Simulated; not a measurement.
# GdSn₃: which moments are parallel?

GdSn₃ in the cubic space group Pm3̄m. Collinear spins, LDA+U. Arrows show the moments; their direction in space is only a way to draw them. Other atoms are drawn small. Thin lines mark a cell that repeats in the calculation.

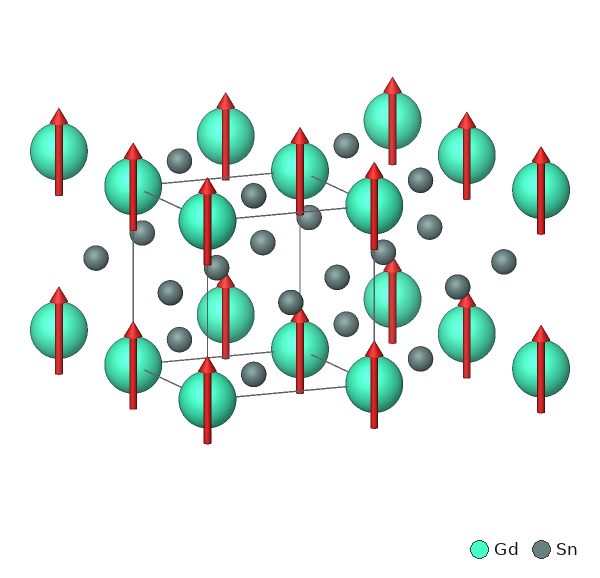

The Gd atoms carry 7.09 μB each, as the program attributes them to the atoms. The cell that ran holds one such atom, so the moments of all Gd atoms are parallel by construction. One run doesn't tell whether another order has a lower energy.

Measured cost: 9.2 s on 2 threads of Arm Neoverse V2, shared host (SCF, LDA+U, spin-polarised, GdSn3, 4 atoms, k-mesh 8×8×8, cutoff 420 eV).
